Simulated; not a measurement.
# The substitutional impurity Zr_Sn in BaSnF6 (R-3) at charge 0

Aim: the structure, spin and electronic states of Zr_Sn in BaSnF6 (R-3) with charge 0. The model is a cell of 64 host atoms with 1 Sn taken out and 1 Zr put in.

Calculated with an electronic-structure code; plane-wave PAW DFT, PBEsol; relaxation and single points of a defect supercell.

## (1) The structure

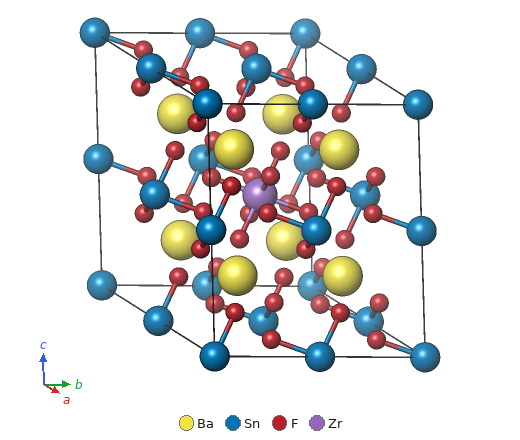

Start, viewed slightly off an axis; barium yellow, tin blue, fluorine red, zirconium purple. Bonds to atoms that aren't drawn are left out. Some periodic images of atoms are drawn too.

The cell holds 64 atoms: 8 Ba, 7 Sn, 48 F and 1 Zr. Cell: a = 9.874 Å, b = 9.874 Å, c = 9.874 Å, α = 97.5°, β = 97.5°, γ = 97.5°. It derives from BaSnF6 (space group R-3). Nearest the centre at fractional (0.750, 0.750, 0.750): Zr58 at 0.00 Å, F60 at 1.98 Å, F63 at 1.98 Å, F62 at 1.98 Å, F64 at 1.98 Å, F61 at 1.98 Å, F59 at 1.98 Å, F43 at 3.65 Å.

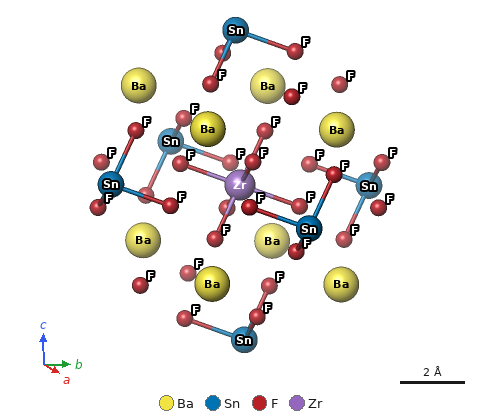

The atoms within 5 Å of the centre.

Known beforehand: the electronic dielectric constant, (2.44, 2.44, 2.55), and the static one, (10.54, 10.54, 10.08), computed on the host (DFPT, PBEsol).

The cell's shortest repeat is 9.9 Å.

## (2) Relaxation, PBEsol

Random displacements of about 0.05 Å break the site symmetry at the start, so that the relaxation can reach a distorted minimum if there is one. Forces are taken at the zone centre alone.

q0.relax/input.yaml

```yaml
crystal:
  lattice:
    - [7.42103056, 4.28453396, 4.90544126]
    - [-7.42103056, 4.28453396, 4.90544126]
    - [0.0, -8.56906802, 4.90544117]
  atoms:
    - { symbol: Ba, position: [0.0, 0.0, 0.0] }
    - { symbol: Sn, position: [0.25, 0.25, 0.25] }
    - { symbol: F, position: [0.12931009, 0.08510927, 0.28427489] }
    - { symbol: F, position: [0.28427489, 0.12931009, 0.08510927] }
    - { symbol: F, position: [0.41489073, 0.21572511, 0.37068991] }
    - { symbol: F, position: [0.21572511, 0.37068991, 0.41489073] }
    - { symbol: F, position: [0.37068991, 0.41489073, 0.21572511] }
    - { symbol: F, position: [0.08510927, 0.28427489, 0.12931009] }
    - { symbol: Ba, position: [0.0, 0.0, 0.5] }
    - { symbol: Sn, position: [0.25, 0.25, 0.75] }
    - { symbol: F, position: [0.12931009, 0.08510927, 0.78427489] }
    - { symbol: F, position: [0.28427489, 0.12931009, 0.58510927] }
    - { symbol: F, position: [0.41489073, 0.21572511, 0.87068991] }
    - { symbol: F, position: [0.21572511, 0.37068991, 0.91489073] }
    - { symbol: F, position: [0.37068991, 0.41489073, 0.71572511] }
    - { symbol: F, position: [0.08510927, 0.28427489, 0.62931009] }
    - { symbol: Ba, position: [0.0, 0.5, 0.0] }
    - { symbol: Sn, position: [0.25, 0.75, 0.25] }
    - { symbol: F, position: [0.12931009, 0.58510927, 0.28427489] }
    - { symbol: F, position: [0.28427489, 0.62931009, 0.08510927] }
    - { symbol: F, position: [0.41489073, 0.71572511, 0.37068991] }
    - { symbol: F, position: [0.21572511, 0.87068991, 0.41489073] }
    - { symbol: F, position: [0.37068991, 0.91489073, 0.21572511] }
    - { symbol: F, position: [0.08510927, 0.78427489, 0.12931009] }
    - { symbol: Ba, position: [0.0, 0.5, 0.5] }
    - { symbol: Sn, position: [0.25, 0.75, 0.75] }
    - { symbol: F, position: [0.12931009, 0.58510927, 0.78427489] }
    - { symbol: F, position: [0.28427489, 0.62931009, 0.58510927] }
    - { symbol: F, position: [0.41489073, 0.71572511, 0.87068991] }
    - { symbol: F, position: [0.21572511, 0.87068991, 0.91489073] }
    - { symbol: F, position: [0.37068991, 0.91489073, 0.71572511] }
    - { symbol: F, position: [0.08510927, 0.78427489, 0.62931009] }
    - { symbol: Ba, position: [0.5, 0.0, 0.0] }
    - { symbol: Sn, position: [0.75, 0.25, 0.25] }
    - { symbol: F, position: [0.62931009, 0.08510927, 0.28427489] }
    - { symbol: F, position: [0.78427489, 0.12931009, 0.08510927] }
    - { symbol: F, position: [0.91489073, 0.21572511, 0.37068991] }
    - { symbol: F, position: [0.71572511, 0.37068991, 0.41489073] }
    - { symbol: F, position: [0.87068991, 0.41489073, 0.21572511] }
    - { symbol: F, position: [0.58510927, 0.28427489, 0.12931009] }
    - { symbol: Ba, position: [0.5, 0.0, 0.5] }
    - { symbol: Sn, position: [0.75, 0.25, 0.75] }
    - { symbol: F, position: [0.62931009, 0.08510927, 0.78427489] }
    - { symbol: F, position: [0.78427489, 0.12931009, 0.58510927] }
    - { symbol: F, position: [0.91489073, 0.21572511, 0.87068991] }
    - { symbol: F, position: [0.71572511, 0.37068991, 0.91489073] }
    - { symbol: F, position: [0.87068991, 0.41489073, 0.71572511] }
    - { symbol: F, position: [0.58510927, 0.28427489, 0.62931009] }
    - { symbol: Ba, position: [0.5, 0.5, 0.0] }
    - { symbol: Sn, position: [0.75, 0.75, 0.25] }
    - { symbol: F, position: [0.62931009, 0.58510927, 0.28427489] }
    - { symbol: F, position: [0.78427489, 0.62931009, 0.08510927] }
    - { symbol: F, position: [0.91489073, 0.71572511, 0.37068991] }
    - { symbol: F, position: [0.71572511, 0.87068991, 0.41489073] }
    - { symbol: F, position: [0.87068991, 0.91489073, 0.21572511] }
    - { symbol: F, position: [0.58510927, 0.78427489, 0.12931009] }
    - { symbol: Ba, position: [0.5, 0.5, 0.5] }
    - { symbol: Zr, position: [0.75, 0.75, 0.75] }
    - { symbol: F, position: [0.62931009, 0.58510927, 0.78427489] }
    - { symbol: F, position: [0.78427489, 0.62931009, 0.58510927] }
    - { symbol: F, position: [0.91489073, 0.71572511, 0.87068991] }
    - { symbol: F, position: [0.71572511, 0.87068991, 0.91489073] }
    - { symbol: F, position: [0.87068991, 0.91489073, 0.71572511] }
    - { symbol: F, position: [0.58510927, 0.78427489, 0.62931009] }
  host:
    repeats: [2, 2, 2]
    atoms:
      - { symbol: Ba, position: [0.0, 0.0, 0.0] }
      - { symbol: Sn, position: [0.5, 0.5, 0.5] }
      # ... 6 more atoms of the perfect host
basis:
  ecutwfc: 420
  xc_grid: 2
hamiltonian:
  xc: pbesol
kpoints:
  mp_grid: { grid: [1, 1, 1] }
scf:
  occupations: { method: fixed }
  max_iter: 60
output:
  forces: true
  charged_corrections:
    epsilon: [2.44, 2.44, 2.55]
    static_epsilon: [10.54, 10.54, 10.08]
    defect_position: [0.75, 0.75, 0.75]
relax:
  f_tol: 0.02
  max_steps: 80
  random_displacement: { amplitude: 0.05, seed: 7526 }
checkpoint:
  write: "../q0.relax.run"
  compress: false
  write_wavefunctions: true
  write_every: 100000
```

Started as:

```console
> dft run input.yaml --threads 4 --pin off --max-ram 6594MiB --backend cpu --events-out ev --progress --plain --runs-dir out
```

Numbers of over 12 decimals in the logs are rounded to 6 here.

What it wrote:

```text
[... repeated set-up lines and file paths are left out, and long positions are rounded to six places ...]
Engine: dft, x86_64-unknown-linux-gnu
Pseudopotentials: kind: paw
Pseudopotential: Ba, paw, valence charge 10, recommended cutoff 420 eV (normal), Ba.paw
Pseudopotential: Sn, paw, valence charge 14, recommended cutoff 420 eV (normal), Sn.paw
Pseudopotential: F, paw, valence charge 7, recommended cutoff 420 eV (normal), F.paw
Pseudopotential: Zr, paw, valence charge 12, recommended cutoff 420 eV (normal), Zr.paw
Functional definition: PBEsol
  exchange = pbesol_x
  correlation = pbesol_c
Crystal: 64 atoms, lattice volume = 935.830 Å³
Basis set: ecut = 420 eV, 18341 PW (Γ), exchange–correlation on 144×144×144 points (8 copies of the dense FFT grid, shifted against one another)
Bands: 327, of which v1, the nominal top of the filled ones, is band 263 counted from 1 (262 counted from 0)
Symmetry: 1 space group operations
k-points: 1
Non-local potential: Ba, projectors of the file, l = 0: 3, l = 1: 2, l = 2: 2, l = 3: 2
Non-local potential: Sn, projectors of the file, l = 0: 2, l = 1: 2, l = 2: 2, l = 3: 2
Non-local potential: F, projectors of the file, l = 0: 2, l = 1: 2, l = 2: 1
Non-local potential: Zr, projectors of the file, l = 0: 3, l = 1: 2, l = 2: 2, l = 3: 2
PAW form: soft (Blöchl's): semilocal exchange-correlation on the pseudo side does not see the compensation charge
PAW frozen core: Ba, regenerated for the run's functional, and the local potential with it (the file was generated under x = pbe(κ = 0.804, μ = 0.219515), c = pbe(β = 0.066725))
PAW frozen core: Sn, regenerated for the run's functional, and the local potential with it (the file was generated under x = pbe(κ = 0.804, μ = 0.219515), c = pbe(β = 0.066725))
PAW frozen core: F, regenerated for the run's functional, and the local potential with it (the file was generated under x = pbe(κ = 0.804, μ = 0.219515), c = pbe(β = 0.066725))
PAW frozen core: Zr, regenerated for the run's functional, and the local potential with it (the file was generated under x = pbe(κ = 0.804, μ = 0.219515), c = pbe(β = 0.066725))
PAW one-centre angular grid: Ba, 194 points (default); XC on 64 Gauss nodes
PAW one-centre angular grid: Sn, 590 points (default); XC on 64 Gauss nodes
PAW one-centre angular grid: F, 110 points (default); XC on 64 Gauss nodes
PAW one-centre angular grid: Zr, 590 points (default); XC on 64 Gauss nodes
Initial density: superposition of atomic densities (neutral atoms: chi_scale 0, normalization atom), corrected by the library's trained network
Initial wavefunctions: pseudopotential atomic-orbital guess
Functional: x = pbesol(κ = 0.804, μ = 0.123457), c = pbesol(β = 0.046)
SCF iter   1: F=—  HF=-131167.914387 eV  |F-HF|=—  |Δ(HF+E_count)|=         —  Δρ=1.42e-2  dr2=1.22e0  ethr=1.77e-3  ⟨swp⟩=5.0  Hψ=1160  notcnv=0  defer=59
preconditioner: auto → Resta (q_TF=auto, 2.479 Å⁻¹)  ε∞=3.3  [insulator: Δε(μ)=4.901 eV  Ē_g=18.409 eV  n_scr=224 (ndim 8)  ℏωp=27.8 eV  f_vac=0.065  ε∞_Penn≈3.3]
SCF iter   2: F=—  HF=-131167.583183 eV  |F-HF|=—  |Δ(HF+E_count)|=   3.31e-1  Δρ=2.67e-3  dr2=2.52e-2  ethr=2.32e-4  ⟨swp⟩=2.0  Hψ=500  notcnv=0  defer=58
SCF iter   3: F=—  HF=-131167.578843 eV  |F-HF|=—  |Δ(HF+E_count)|=   4.34e-3  Δρ=8.50e-4  dr2=4.39e-3  ethr=4.79e-6  ⟨swp⟩=2.0  Hψ=505  notcnv=0  defer=62
SCF iter   4: F=—  HF=-131167.582148 eV  |F-HF|=—  |Δ(HF+E_count)|=   3.30e-3  Δρ=3.45e-4  dr2=7.52e-4  ethr=8.34e-7  ⟨swp⟩=2.0  Hψ=535  notcnv=0  defer=62
SCF iter   5: F=—  HF=-131167.582237 eV  |F-HF|=—  |Δ(HF+E_count)|=   8.94e-5  Δρ=9.53e-5  dr2=6.13e-5  ethr=1.43e-7  ⟨swp⟩=2.0  Hψ=521  notcnv=0  defer=62
SCF iter   6: F=-131167.582314 eV  HF=-131167.582309 eV  |F-HF|=4.97e-6  |Δ(HF+E_count)|=   7.17e-5  Δρ=2.06e-5  dr2=3.87e-6  ethr=1.90e-9  ⟨swp⟩=5.0  Hψ=1167  notcnv=0
SCF 1 converged in 6 iterations: F = -131167.582314 eV  dr2 = 3.87e-6
  greatest PAW one-centre occupation: 0.998 electrons in one spin orbital (limit 2), on the Sn atom at site 9 (counted from 0), in its partial waves of l = 2
relax step   1: F+E_penalty+E_count = -131167.58231381 eV  Δ(F+E_penalty+E_count) = +0.000e0 eV  max|allowed force component| = 3.050e0 eV/Å  Δτ_max = 0.0000 Å  (6 SCF iters, dr2 threshold 1.00e-5 eV, accepted)
[... the SCF cycles and remarks between the steps are left out from here to the last step ...]
relax step   2: F+E_penalty+E_count = -131168.13948936 eV  Δ(F+E_penalty+E_count) = -5.572e-1 eV  max|allowed force component| = 1.417e0 eV/Å  Δτ_max = 0.1947 Å  (7 SCF iters, dr2 threshold 1.00e-4 eV, accepted)
relax step   3: F+E_penalty+E_count = -131168.57942901 eV  Δ(F+E_penalty+E_count) = -4.399e-1 eV  max|allowed force component| = 3.079e-2 eV/Å  Δτ_max = 0.1412 Å  (6 SCF iters, dr2 threshold 1.00e-4 eV, accepted)
relax step   4: F+E_penalty+E_count = -131168.57945036 eV  Δ(F+E_penalty+E_count) = -2.135e-5 eV  max|allowed force component| = 3.012e-2 eV/Å  Δτ_max = 0.0000 Å  (5 SCF iters, accepted)
SCF iter   1: F=—  HF=-131168.585337 eV  |F-HF|=—  |Δ(HF+E_count)|=         —  Δρ=1.77e-3  dr2=1.41e-2  ethr=5.14e-5  ⟨swp⟩=5.0  Hψ=701  notcnv=0  defer=62
SCF iter   2: F=—  HF=-131168.581220 eV  |F-HF|=—  |Δ(HF+E_count)|=   4.12e-3  Δρ=7.84e-4  dr2=2.56e-3  ethr=2.68e-6  ⟨swp⟩=2.0  Hψ=552  notcnv=0  defer=62
SCF iter   3: F=—  HF=-131168.580648 eV  |F-HF|=—  |Δ(HF+E_count)|=   5.73e-4  Δρ=2.22e-4  dr2=3.09e-4  ethr=4.87e-7  ⟨swp⟩=2.0  Hψ=518  notcnv=0  defer=62
SCF iter   4: F=—  HF=-131168.580609 eV  |F-HF|=—  |Δ(HF+E_count)|=   3.92e-5  Δρ=7.25e-5  dr2=3.72e-5  ethr=5.87e-8  ⟨swp⟩=2.0  Hψ=482  notcnv=0  defer=57
SCF iter   5: F=—  HF=-131168.582215 eV  |F-HF|=—  |Δ(HF+E_count)|=   1.61e-3  Δρ=1.67e-5  dr2=3.37e-6  ethr=7.07e-9  ⟨swp⟩=2.0  Hψ=479  notcnv=0  defer=57
SCF iter   6: F=—  HF=-131168.582216 eV  |F-HF|=—  |Δ(HF+E_count)|=   4.03e-7  Δρ=9.69e-6  dr2=5.84e-7  ethr=6.41e-10  ⟨swp⟩=2.0  Hψ=517  notcnv=0  defer=57
SCF iter   7: F=-131168.582216 eV  HF=-131168.582216 eV  |F-HF|=1.97e-8  |Δ(HF+E_count)|=   1.85e-8  Δρ=3.42e-6  dr2=7.27e-8  ethr=1.90e-11  ⟨swp⟩=3.0  Hψ=1268  notcnv=0
SCF 5 converged in 7 iterations: F = -131168.582216 eV  dr2 = 7.27e-8
relax step   5: F+E_penalty+E_count = -131168.58221563 eV  Δ(F+E_penalty+E_count) = -2.765e-3 eV  max|allowed force component| = 2.472e-3 eV/Å  Δτ_max = 0.0146 Å  (7 SCF iters, accepted)
NSCF: frozen V_eff on 1 k-points
the band table was solved once a step of the walk had ended and its energy, with any forces and stress, was formed, with the checks that follow a solve (1475 applications of the Hamiltonian). They found nothing against the state; [...]
SCF converged after 7 iterations
Free energy (F): -131168.582216 eV
Harris-Foulkes:  -131168.582216 eV  (|F-HF|=1.97e-8)
Internal energy: -131168.582216 eV  (E = F + TS)
E sigma→0 (E₀):  -131168.582216 eV
Fermi energy:    3.333339 eV
--- Per-component energies (eV) ---
  E_band       = -2839.243391
  E_kinetic    = 12899.754915
  E_local      = -39858.884916  (includes V_loc(G=0)·N_el)
  E_nonlocal   = 3892.048678
  E_hartree    = 16590.581202
  E_xc         = -7899.737309
  E_vxc        = -6795.618456  (∫ρ·V_xc dr)
  E_paw        = -81863.655043  (= ΣΔE_a)
  E_vpaw       = -6157.804131  (= ΣTr[D̂ρ^β])
  E_aug_tail   = 0.097311  (compensation charges beyond the density's cutoff)
  E_ewald      = -34934.195363
  E_core_change = 5.408310  (= ΣΔE_core)
  E_smearing   = -0.000000  (= −TS)
  E_closure    = 0.000000  (closes the sum)
  Σ components = -131168.582216   (vs F -131168.582216, Δ=0.00e0)
--- Forces (eV/Å), atoms counted from 1 ---
  atom   1  Ba    -0.00008601     0.00063271    -0.00021148
  atom   2  Sn    -0.00172986     0.00003423    -0.00034852
  [... 29 atoms left out ...]
  atom  32  F      0.00103166     0.00064154    -0.00012270
  [... 10 atoms left out ...]
  atom  43  F     -0.00064482    -0.00194935     0.00000674
  [... 10 atoms left out ...]
  atom  54  F      0.00006816    -0.00072391     0.00020155
  [... 3 atoms left out ...]
  atom  58  Zr     0.00086127    -0.00043470    -0.00170814
  atom  59  F     -0.00105973    -0.00012581    -0.00066239
  atom  60  F      0.00038425     0.00011039     0.00014077
  atom  61  F      0.00025764    -0.00106997     0.00141207
  atom  62  F      0.00013213    -0.00100340     0.00244893
  atom  63  F      0.00119267     0.00113931     0.00247206
  atom  64  F     -0.00068038    -0.00085348     0.00023534
  max |Σ_I F_I| component: 3.81e-5 eV/Å
--- Band table (eV) ---
  k-point 0: bands = ["-42.5424", "-21.3727", "-21.1853", "-21.1851", [... 319 left out ...] "14.6108", "14.6122", "14.6881", "14.6887"]
--- Relaxed structure (5 steps of the walk, 5 accepted, 0 SCFs on fresh bases) ---
  F+E_penalty+E_count = -131168.58221563 eV   max|allowed force component| = 2.472e-3 eV/Å
  atoms:
    - { symbol: Ba, position: [0.001209, 0.000998, 0.000896] }
    - { symbol: Sn, position: [0.250303, 0.249980, 0.249867] }
    [... 29 atoms left out ...]
    - { symbol: F, position: [0.084859, 0.784177, 0.629725] }
    [... 10 atoms left out ...]
    - { symbol: F, position: [0.629968, 0.084676, 0.783911] }
    [... 10 atoms left out ...]
    - { symbol: F, position: [0.716147, 0.870320, 0.415129] }
    [... 3 atoms left out ...]
    - { symbol: Zr, position: [0.750240, 0.750002, 0.749818] }
    - { symbol: F, position: [0.627188, 0.583482, 0.784638] }
    - { symbol: F, position: [0.784883, 0.626790, 0.583307] }
    - { symbol: F, position: [0.916811, 0.715467, 0.872986] }
    - { symbol: F, position: [0.715443, 0.873133, 0.916299] }
    - { symbol: F, position: [0.873241, 0.916622, 0.715145] }
    - { symbol: F, position: [0.583648, 0.784510, 0.626606] }
```

It took 13 s on 4 threads of AMD EPYC 9R45, shared host; peak memory 1.4 GiB; 47 s of CPU time.

The steps of the relaxation:

```
step  energy less that of the first step (eV)  largest force component (eV/Å)
   1                                   0.0000                          3.0500
   2                                  -0.5572                          1.4166
   3                                  -0.9971                          0.0308
   4                                  -0.9971                          0.0301
   5                                  -0.9999                          0.0025
```

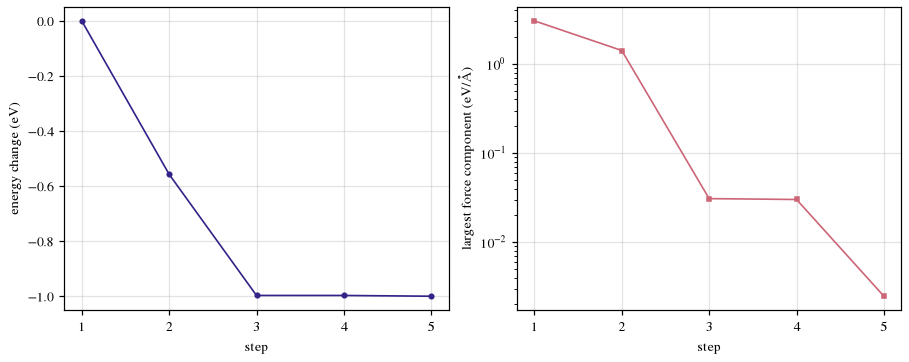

Energy and largest force along the relaxation.

The atoms that moved most (Å, from the sites as typed, ahead of the random displacement, the mean shift of all atoms taken out):

| atom | dx | dy | dz | length |
| --- | --- | --- | --- | --- |
| F64 | -0.014 | 0.016 | -0.020 | 0.030 |
| F60 | 0.021 | 0.005 | -0.019 | 0.029 |
| F62 | -0.022 | -0.005 | 0.017 | 0.028 |
| F63 | 0.004 | 0.022 | 0.017 | 0.028 |
| F59 | -0.006 | -0.021 | -0.017 | 0.028 |
| F61 | 0.014 | -0.014 | 0.019 | 0.028 |
| F21 | 0.010 | 0.005 | -0.014 | 0.018 |
| F38 | 0.001 | -0.013 | -0.013 | 0.018 |

The largest force component ends at 0.0025 eV/Å, within the tolerance of 0.02 eV/Å. The energy fell by 1.00 eV, counted from the randomly displaced start.

Neighbours of Zr58 at the end:

```csv
atom,distance (Å)
F63,2.009
F61,2.009
F59,2.009
F62,2.009
F60,2.009
F64,2.009
F32,3.642
F43,3.644
F54,3.644
F47,3.644
F52,3.646
F29,3.646
Ba57,3.693
Ba1,3.694
```

(Continued in part 2 of 2.)

[Logs are printed without paths, hosts, clocks, repeated set-up lines and the standing remarks that a program may print on its own settings, such as how far it seeks lower states.]

[Hosts, paths, dates, database ids (printed as entryN), source tags and the programs' standing remarks are cut or masked in the printed files.]

[A defect's name tells the site on which it was built; relaxed atoms can leave that site.]

[For some hosts the program warned that the k-mesh of the response run may be too coarse for force constants and the static dielectric constant; such warnings are not shown here.]
